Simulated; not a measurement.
**CHGeP (triplet): correlated methods under varied settings**

What do other methods and options give for CHGeP (triplet) at this geometry, and how long do they take?

Method: the settings change from run to run; program: unnamed code, Gaussian basis.

27 further runs of the same task are left out: 10 that didn't finish, 17 set aside as unsound or not needed.

## Step 1: The system

The geometry is a PBE0/def2-TZVP stationary point (not a proven minimum). No spin-orbit coupling is included. The filled d shell of Ge may be among the frozen orbitals whatever the setting's name suggests; the logs give the count.

4 atoms, charge 0, spin multiplicity 3.

Atoms are counted from 1 here; the program's logs count them from 0.

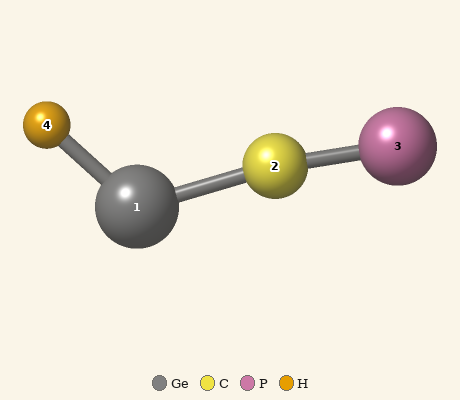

The structure; germanium grey, carbon yellow, phosphorus pink, hydrogen amber; atoms are numbered from 1 in the order of the file.

## Step 2: MP2 on UHF/cc-pVDZ

in.yaml

```yaml
crystal:
  periodic: [false, false, false]
  atoms:
    - {symbol: Ge, position_ang: [-0.000006, -0.362480, 1.077720]}
    - {symbol: C, position_ang: [0.000045, -0.223453, -0.743263]}
    - {symbol: P, position_ang: [-0.000013, -0.304738, -2.310287]}
    - {symbol: H, position_ang: [-0.000027, 0.890671, 1.975829]}
basis:
  gaussian: {orbitals: cc-pVDZ}
magnetization: {spin_polarized: true, initial_magnetization: 2}
correlation: {method: mp2, electrons: valence}
output: {forces: true}
```

Command:

```console
> dft run in.yaml --threads 1 --pin off --events-out ev --progress --plain --max-ram 2393MiB
```

The log of the run:

```text
Functional definition: HF
  name "HF"
  cite "Fock, Z. Phys. 61, 126 (1930) doi:10.1007/BF01340294"
  parent pbe
  exchange = exact_x
  correlation = 0
696 factors; integrals over basis functions are off by at most 1.2e-3 eV
mean field evaluation 1: about -66785.6104 eV, gradient 1.5e1 eV
mean field evaluation 2: about -66785.6171 eV, gradient 1.5e1 eV
mean field evaluation 4: about -66787.8267 eV, gradient 3.6e0 eV
mean field evaluation 8: about -66788.4146 eV, gradient 8.5e-1 eV
mean field evaluation 16: about -66788.5115 eV, gradient 2.2e-6 eV
mean field evaluation 32: about -66788.5115 eV, gradient 2.6e-6 eV
mean field evaluation 64: about -66788.5093 eV, gradient 2.0e-1 eV
mean field -66788.51153170 eV, -2454.4325279110 hartree, gradient 2.2e-6 eV, S^2 2.592087; 3 other end points of the search recorded, 0 dependent functions left out
15 core orbitals not correlated: weight in the atoms' cores, before any rotation towards them, 1.000 or more for the frozen orbitals, at most 0.000 for the correlated occupied ones
reference -66788.51153170 eV, -2454.4325279110 hartree; 13, 11 occupied and 36, 38 virtual orbitals, 696 factors
second order -7.59851044 eV of doubles, -0.00000000 eV of singles
the calculation of the forces begins
Total energy: -66796.11004214 eV, -2454.7117680193 hartree
Atom 0 at    -0.000006    -0.362480     1.077720 Å, force     0.000037     0.111241     0.554699 eV/Å
Atom 1 at     0.000045    -0.223453    -0.743263 Å, force    -0.000179    -0.071525    -1.813131 eV/Å
Atom 2 at    -0.000013    -0.304738    -2.310287 Å, force     0.000129     0.089009     1.348375 eV/Å
Atom 3 at    -0.000027     0.890671     1.975829 Å, force     0.000013    -0.128726    -0.089943 eV/Å
Dipole moment:    -0.000022    -0.032687     0.113959 e Å
```

It took 9 s on 1 thread of Arm Neoverse N1, shared host.

From the report: ⟨S²⟩ of the determinant 2.592 (pure triplet: 2.00). The determinant is far from a pure spin state, so its energy mixes those of several spin states (harmless only where they are near-degenerate, as at dissociation).

## Step 3: NEVPT4(SD)(8,6)/STO-3G

in.yaml

```yaml
crystal:
  periodic: [false, false, false]
  atoms:
    - {symbol: Ge, position_ang: [-0.000006, -0.362480, 1.077720]}
    - {symbol: C, position_ang: [0.000045, -0.223453, -0.743263]}
    - {symbol: P, position_ang: [-0.000013, -0.304738, -2.310287]}
    - {symbol: H, position_ang: [-0.000027, 0.890671, 1.975829]}
basis:
  gaussian: {orbitals: STO-3G, fitting: {mean_field: def2-universal-jkfit}}
magnetization: {spin_polarized: false, initial_magnetization: 2}
correlation: {method: fic_nevpt4_sd, electrons: outside_noble_gas, active_space: {window: {electrons: 8, orbitals: 6}, states: [{multiplicity: 3, weights: [1, 1, 0.5]}, {multiplicity: 5, weights: [1]}], root: 1}}
```

The command is unchanged.

The log of the run:

```text
Functional definition: HF
  name "HF"
  cite "Fock, Z. Phys. 61, 126 (1930) doi:10.1007/BF01340294"
  parent pbe
  exchange = exact_x
  correlation = 0
487 factors; integrals over basis functions are off by at most 1.6e-2 eV
mean field evaluation 1: about -66027.3302 eV, gradient 7.8e0 eV
mean field evaluation 2: about -66028.0431 eV, gradient 4.1e0 eV
mean field evaluation 4: about -66028.4656 eV, gradient 1.0e0 eV
mean field evaluation 8: about -66028.4910 eV, gradient 2.6e-6 eV
mean field -66028.49104476 eV, -2426.5022901763 hartree, gradient 2.6e-6 eV, S^2 2.000000; 1 other end points of the search recorded, 0 dependent functions left out
reference -66028.49104476 eV, -2426.5022901763 hartree; 28, 26 occupied and 5, 7 virtual orbitals, 487 factors
state -66029.70157830 eV, -2426.5467764634 hartree
state -66026.57443851 eV, -2426.4318561958 hartree
state -66026.00363324 eV, -2426.4108794888 hartree
state -66029.70157830 eV, -2426.5467764634 hartree; corrected -66033.61730280 eV, -2426.6906766843 hartree
state -66026.57443851 eV, -2426.4318561958 hartree; corrected -66030.18434961 eV, -2426.5645179818 hartree
state -66026.00363324 eV, -2426.4108794888 hartree; corrected -66029.74699038 eV, -2426.5484453263 hartree
state -66025.48793814 eV, -2426.3919280434 hartree
state -66025.48793814 eV, -2426.3919280434 hartree; corrected -66028.82571738 eV, -2426.5145891682 hartree
Total energy: -66030.18434961 eV, -2426.5645179818 hartree
```

Run time: 7.5 s. Hardware: 1 thread of Arm Neoverse N1, shared host.

From the report: 225 determinants; active occupations (of the averaged states) 2.00, 1.86, 1.45, 1.22, 0.94, 0.54.

## Step 4: CCSD(T) on ROHF/cc-pVDZ

in.yaml

```yaml
crystal:
  periodic: [false, false, false]
  atoms:
    - {symbol: Ge, position_ang: [-0.000006, -0.362480, 1.077720]}
    - {symbol: C, position_ang: [0.000045, -0.223453, -0.743263]}
    - {symbol: P, position_ang: [-0.000013, -0.304738, -2.310287]}
    - {symbol: H, position_ang: [-0.000027, 0.890671, 1.975829]}
basis:
  gaussian: {orbitals: cc-pVDZ}
magnetization: {spin_polarized: false, initial_magnetization: 2}
correlation: {method: ccsd_t, electrons: valence, diis_vectors: 2}
scf: {lower_state_search: off}
output: {forces: true}
```

Same command.

The log of the run:

```text
Functional definition: HF
  name "HF"
  cite "Fock, Z. Phys. 61, 126 (1930) doi:10.1007/BF01340294"
  parent pbe
  exchange = exact_x
  correlation = 0
these checks for a lower state are left out or cut short: starts, cluster_reference, orbital_swaps, neighbouring_geometries, increment
696 factors; integrals over basis functions are off by at most 1.2e-3 eV
mean field evaluation 1: about -66785.7739 eV, gradient 1.9e1 eV
mean field evaluation 2: about -66785.7805 eV, gradient 1.9e1 eV
mean field evaluation 4: about -66787.6525 eV, gradient 3.4e0 eV
mean field evaluation 8: about -66787.9299 eV, gradient 2.6e-1 eV
mean field -66787.93049351 eV, -2454.4111751511 hartree, gradient 2.9e-6 eV, S^2 2.000000; 0 other end points of the search recorded, 0 dependent functions left out
15 core orbitals not correlated: weight in the atoms' cores, before any rotation towards them, 1.000 or more for the frozen orbitals, at most 0.000 for the correlated occupied ones
reference -66787.93049351 eV, -2454.4111751511 hartree; 13, 11 occupied and 36, 38 virtual orbitals, 696 factors
second order -8.90063930 eV of doubles, -0.05975707 eV of singles
cycle   1  -8.99783997 eV  change   -3.5e-2 eV  update   1.1e-1
cycle   2  -9.42514017 eV  change   -4.3e-1 eV  update   4.3e-2
cycle   3  -9.55354175 eV  change   -1.3e-1 eV  update   2.5e-2
cycle   4  -9.58071688 eV  change   -2.7e-2 eV  update   1.3e-2
cycle   5  -9.57617517 eV  change    4.5e-3 eV  update   7.9e-3
cycle   6  -9.58388881 eV  change   -7.7e-3 eV  update   4.2e-3
cycle   7  -9.58101845 eV  change    2.9e-3 eV  update   2.1e-3
cycle   8  -9.58186355 eV  change   -8.5e-4 eV  update   1.2e-3
cycle   9  -9.58108179 eV  change    7.8e-4 eV  update   6.2e-4
cycle  10  -9.58050747 eV  change    5.7e-4 eV  update   4.2e-4
cycle  11  -9.57997795 eV  change    5.3e-4 eV  update   2.3e-4
cycle  12  -9.57985256 eV  change    1.3e-4 eV  update   1.5e-4
cycle  13  -9.57971221 eV  change    1.4e-4 eV  update   1.1e-4
cycle  14  -9.57967220 eV  change    4.0e-5 eV  update   6.8e-5
cycle  15  -9.57966949 eV  change    2.7e-6 eV  update   4.0e-5
cycle  16  -9.57968455 eV  change   -1.5e-5 eV  update   2.3e-5
cycle  17  -9.57968618 eV  change   -1.6e-6 eV  update   1.5e-5
cycle  18  -9.57968888 eV  change   -2.7e-6 eV  update   9.5e-6
cycle  19  -9.57968931 eV  change   -4.3e-7 eV  update   6.7e-6
cycle  20  -9.57969088 eV  change   -1.6e-6 eV  update   3.6e-6
cycle  21  -9.57969099 eV  change   -1.1e-7 eV  update   2.5e-6
cycle  22  -9.57969191 eV  change   -9.3e-7 eV  update   1.7e-6
perturbative correction -0.52058225 eV, -0.0191310449 hartree
the calculation of the forces begins
Total energy: -66798.03076767 eV, -2454.7823533805 hartree
Atom 0 at    -0.000006    -0.362480     1.077720 Å, force     0.000016    -0.077877     1.069799 eV/Å
Atom 1 at     0.000045    -0.223453    -0.743263 Å, force    -0.000032     0.116089     0.541676 eV/Å
Atom 2 at    -0.000013    -0.304738    -2.310287 Å, force     0.000008    -0.052019    -1.607280 eV/Å
Atom 3 at    -0.000027     0.890671     1.975829 Å, force     0.000008     0.013807    -0.004196 eV/Å
Dipole moment:    -0.000016    -0.021807     0.129180 e Å
Checks for a lower state left out: starts, cluster_reference, orbital_swaps, neighbouring_geometries, increment
```

Wall time 45 s (1 thread of Arm Neoverse N1, shared host); peak memory 0.3 GiB.

From the report: correlation -10.1003 eV; T1 0.027; largest double amplitude 0.08.

## Step 5: BCCD on ROHF/cc-pVDZ

in.yaml, as its differences from that of step 4:

```diff
@@ -10,4 +10,4 @@
 magnetization: {spin_polarized: false, initial_magnetization: 2}
-correlation: {method: ccsd_t, electrons: valence, diis_vectors: 2}
-scf: {lower_state_search: off}
+hamiltonian: {pseudopotentials: {relativity: none}}
+correlation: {method: bccd, electrons: outside_noble_gas}
 output: {forces: true}
```

The command is unchanged.

The log of the run:

```text
Functional definition: HF
  name "HF"
  cite "Fock, Z. Phys. 61, 126 (1930) doi:10.1007/BF01340294"
  parent pbe
  exchange = exact_x
  correlation = 0
696 factors; integrals over basis functions are off by at most 1.2e-3 eV
mean field evaluation 1: about -66785.7739 eV, gradient 1.9e1 eV
mean field evaluation 2: about -66785.7805 eV, gradient 1.9e1 eV
mean field evaluation 4: about -66787.6525 eV, gradient 3.4e0 eV
mean field evaluation 8: about -66787.9299 eV, gradient 2.6e-1 eV
mean field evaluation 16: about -66787.8621 eV, gradient 1.2e0 eV
mean field evaluation 32: about -66787.8221 eV, gradient 1.6e0 eV
mean field evaluation 64: about -66784.2489 eV, gradient 1.0e1 eV
mean field evaluation 96: about -66783.9976 eV, gradient 1.7e1 eV
mean field evaluation 128: about -66785.4654 eV, gradient 1.6e-1 eV
mean field -66787.93049351 eV, -2454.4111751511 hartree, gradient 2.9e-6 eV, S^2 2.000000; 6 other end points of the search recorded, 0 dependent functions left out
mean field evaluation 160: about -66788.5115 eV, gradient 2.3e-4 eV
mean field evaluation 192: about -66788.5115 eV, gradient 2.6e-6 eV
mean field evaluation 224: about -66788.4621 eV, gradient 1.0e0 eV
determinant -66787.93049351 eV, -2454.4111751511 hartree, with singles and doubles -66796.98616845 eV, -2454.7439650670 hartree
determinant -66785.83137143 eV, -2454.3340338378 hartree, with singles and doubles -66794.45612744 eV, -2454.6509877751 hartree
determinant -66784.73852570 eV, -2454.2938724979 hartree, with singles and doubles -66794.57708604 eV, -2454.6554329217 hartree
unrestricted determinant -66788.51153170 eV, -2454.4325279110 hartree, S^2 2.5921
20 core orbitals not correlated: weight in the atoms' cores, before any rotation towards them, 0.999 or more for the frozen orbitals, at most 0.001 for the correlated occupied ones
reference -66787.93049351 eV, -2454.4111751511 hartree; 8, 6 occupied and 36, 38 virtual orbitals, 696 factors
second order -8.37728426 eV of doubles, -0.05113014 eV of singles
cycle   1  -9.03458896 eV  change    2.1e-2 eV  update   1.5e-2
cycle   2  -9.04851162 eV  change   -1.4e-2 eV  update   9.6e-3
cycle   3  -9.04910502 eV  change   -5.9e-4 eV  update   7.7e-3
cycle   4  -9.04183829 eV  change    7.3e-3 eV  update   5.1e-3
cycle   5  -9.04518631 eV  change   -3.3e-3 eV  update   2.0e-3
cycle   6  -9.04457957 eV  change    6.1e-4 eV  update   7.0e-4
cycle   7  -9.04545182 eV  change   -8.7e-4 eV  update   3.1e-4
cycle   8  -9.04537546 eV  change    7.6e-5 eV  update   1.6e-4
cycle   9  -9.04529908 eV  change    7.6e-5 eV  update   8.2e-5
cycle  10  -9.04531165 eV  change   -1.3e-5 eV  update   3.4e-5
cycle  11  -9.04530823 eV  change    3.4e-6 eV  update   1.6e-5
cycle  12  -9.04530273 eV  change    5.5e-6 eV  update   7.7e-6
cycle  13  -9.04530463 eV  change   -1.9e-6 eV  update   4.0e-6
cycle  14  -9.04530490 eV  change   -2.7e-7 eV  update   1.8e-6
the calculation of the forces begins
Total energy: -66796.97579841 eV, -2454.7435839751 hartree
Atom 0 at    -0.000006    -0.362480     1.077720 Å, force     0.000015    -0.135504     1.102341 eV/Å
Atom 1 at     0.000045    -0.223453    -0.743263 Å, force    -0.000051     0.105798    -0.053992 eV/Å
Atom 2 at    -0.000013    -0.304738    -2.310287 Å, force     0.000028    -0.029944    -1.073783 eV/Å
Atom 3 at    -0.000027     0.890671     1.975829 Å, force     0.000008     0.059650     0.025435 eV/Å
Dipole moment:    -0.000017    -0.027941     0.133263 e Å
```

Run time: 37 s. Hardware: 1 thread of Arm Neoverse N1, shared host.

From the report: correlation -9.0453 eV; largest double amplitude 0.08.

## Step 6: BCCD on UHF/STO-3G

in.yaml, as its differences from that of step 5:

```diff
@@ -8,6 +8,5 @@
 basis:
-  gaussian: {orbitals: cc-pVDZ}
-magnetization: {spin_polarized: false, initial_magnetization: 2}
-hamiltonian: {pseudopotentials: {relativity: none}}
+  gaussian: {orbitals: STO-3G}
+magnetization: {spin_polarized: true, initial_magnetization: 2}
 correlation: {method: bccd, electrons: outside_noble_gas}
-output: {forces: true}
+scf: {lower_state_search: off}
```

Launched as before.

The log of the run:

```text
Functional definition: HF
  name "HF"
  cite "Fock, Z. Phys. 61, 126 (1930) doi:10.1007/BF01340294"
  parent pbe
  exchange = exact_x
  correlation = 0
these checks for a lower state are left out or cut short: stability, starts, cluster_reference, orbital_swaps, neighbouring_geometries, increment
350 factors; integrals over basis functions are off by at most 2.0e-5 eV
mean field evaluation 1: about -66027.0739 eV, gradient 7.2e0 eV
mean field evaluation 2: about -66027.0963 eV, gradient 7.2e0 eV
mean field evaluation 4: about -66028.6683 eV, gradient 3.6e0 eV
mean field evaluation 8: about -66029.7605 eV, gradient 3.5e-1 eV
mean field evaluation 16: about -66029.7564 eV, gradient 1.5e-6 eV
mean field -66029.75640871 eV, -2426.5487914438 hartree, gradient 1.5e-6 eV, S^2 2.872744; 0 other end points of the search recorded, 0 dependent functions left out
20 core orbitals not correlated, not the lowest: weight in the atoms' cores, before any rotation towards them, 0.658 or more for the frozen orbitals, at most 0.402 for the correlated occupied ones
reference -66029.75640871 eV, -2426.5487914438 hartree; 8, 6 occupied and 5, 7 virtual orbitals, 350 factors
second order -2.36288727 eV of doubles, -0.00000000 eV of singles
cycle   1  -2.85410725 eV  change   -4.9e-1 eV  update   1.1e-1
cycle   2  -3.68328252 eV  change   -8.3e-1 eV  update   8.3e-2
cycle   3  -4.01437378 eV  change   -3.3e-1 eV  update   5.8e-2
cycle   4  -3.89678371 eV  change    1.2e-1 eV  update   4.0e-2
cycle   5  -4.10353896 eV  change   -2.1e-1 eV  update   1.6e-2
cycle   6  -3.98589828 eV  change    1.2e-1 eV  update   1.3e-2
cycle   7  -3.99222459 eV  change   -6.3e-3 eV  update   4.5e-3
cycle   8  -3.96985063 eV  change    2.2e-2 eV  update   2.6e-3
cycle   9  -3.98183353 eV  change   -1.2e-2 eV  update   1.4e-3
cycle  10  -3.97343596 eV  change    8.4e-3 eV  update   9.3e-4
cycle  11  -3.97580100 eV  change   -2.4e-3 eV  update   5.0e-4
cycle  12  -3.97587489 eV  change   -7.4e-5 eV  update   2.3e-4
cycle  13  -3.97592529 eV  change   -5.0e-5 eV  update   1.1e-4
cycle  14  -3.97576071 eV  change    1.6e-4 eV  update   5.3e-5
cycle  15  -3.97567712 eV  change    8.4e-5 eV  update   2.9e-5
cycle  16  -3.97565504 eV  change    2.2e-5 eV  update   1.4e-5
cycle  17  -3.97565117 eV  change    3.9e-6 eV  update   5.1e-6
Total energy: -66033.73205988 eV, -2426.6948939295 hartree
Checks for a lower state left out: stability, starts, cluster_reference, orbital_swaps, neighbouring_geometries, increment
```

Wall time 0.6 s (1 thread of Arm Neoverse N1, shared host).

From the report: ⟨S²⟩ of the determinant 2.873 (pure triplet: 2.00); correlation -3.9757 eV; largest double amplitude 0.13. The determinant is far from a pure spin state, so its energy mixes those of several spin states (harmless only where they are near-degenerate, as at dissociation).

## Step 7: CCSD on ROHF/cc-pVDZ

in.yaml, as its differences from that of step 6:

```diff
@@ -8,5 +8,5 @@
 basis:
-  gaussian: {orbitals: STO-3G}
-magnetization: {spin_polarized: true, initial_magnetization: 2}
-correlation: {method: bccd, electrons: outside_noble_gas}
+  gaussian: {orbitals: cc-pVDZ}
+magnetization: {spin_polarized: false, initial_magnetization: 2}
+correlation: {method: ccsd, electrons: outside_noble_gas}
 scf: {lower_state_search: off}
```

The command is unchanged.

The log of the run:

```text
Functional definition: HF
  name "HF"
  cite "Fock, Z. Phys. 61, 126 (1930) doi:10.1007/BF01340294"
  parent pbe
  exchange = exact_x
  correlation = 0
these checks for a lower state are left out or cut short: stability, starts, cluster_reference, orbital_swaps, neighbouring_geometries, increment
696 factors; integrals over basis functions are off by at most 1.2e-3 eV
mean field evaluation 1: about -66785.7739 eV, gradient 1.9e1 eV
mean field evaluation 2: about -66785.7805 eV, gradient 1.9e1 eV
mean field evaluation 4: about -66787.6525 eV, gradient 3.4e0 eV
mean field evaluation 8: about -66787.9299 eV, gradient 2.6e-1 eV
mean field -66787.93049351 eV, -2454.4111751511 hartree, gradient 2.9e-6 eV, S^2 2.000000; 0 other end points of the search recorded, 0 dependent functions left out
20 core orbitals not correlated: weight in the atoms' cores, before any rotation towards them, 0.999 or more for the frozen orbitals, at most 0.001 for the correlated occupied ones
reference -66787.93049351 eV, -2454.4111751511 hartree; 8, 6 occupied and 36, 38 virtual orbitals, 696 factors
second order -8.37728426 eV of doubles, -0.05113014 eV of singles
cycle   1  -8.49883708 eV  change   -6.8e-2 eV  update   1.1e-1
cycle   2  -8.90661388 eV  change   -4.1e-1 eV  update   4.3e-2
cycle   3  -9.03243392 eV  change   -1.3e-1 eV  update   2.5e-2
cycle   4  -9.05371498 eV  change   -2.1e-2 eV  update   1.3e-2
cycle   5  -9.05567494 eV  change   -2.0e-3 eV  update   6.6e-3
cycle   6  -9.05752729 eV  change   -1.9e-3 eV  update   3.7e-3
cycle   7  -9.05953246 eV  change   -2.0e-3 eV  update   1.3e-3
cycle   8  -9.05932276 eV  change    2.1e-4 eV  update   4.8e-4
cycle   9  -9.05921333 eV  change    1.1e-4 eV  update   2.3e-4
cycle  10  -9.05928907 eV  change   -7.6e-5 eV  update   1.1e-4
cycle  11  -9.05932583 eV  change   -3.7e-5 eV  update   5.2e-5
cycle  12  -9.05931818 eV  change    7.7e-6 eV  update   2.2e-5
cycle  13  -9.05932502 eV  change   -6.8e-6 eV  update   1.0e-5
Total energy: -66796.98981853 eV, -2454.7440992050 hartree
Checks for a lower state left out: stability, starts, cluster_reference, orbital_swaps, neighbouring_geometries, increment
```

It took 3.6 s on 1 thread of Arm Neoverse N1, shared host.

From the report: correlation -9.0593 eV; T1 0.034; largest double amplitude 0.08.

(Continued in part 2 of 2.)
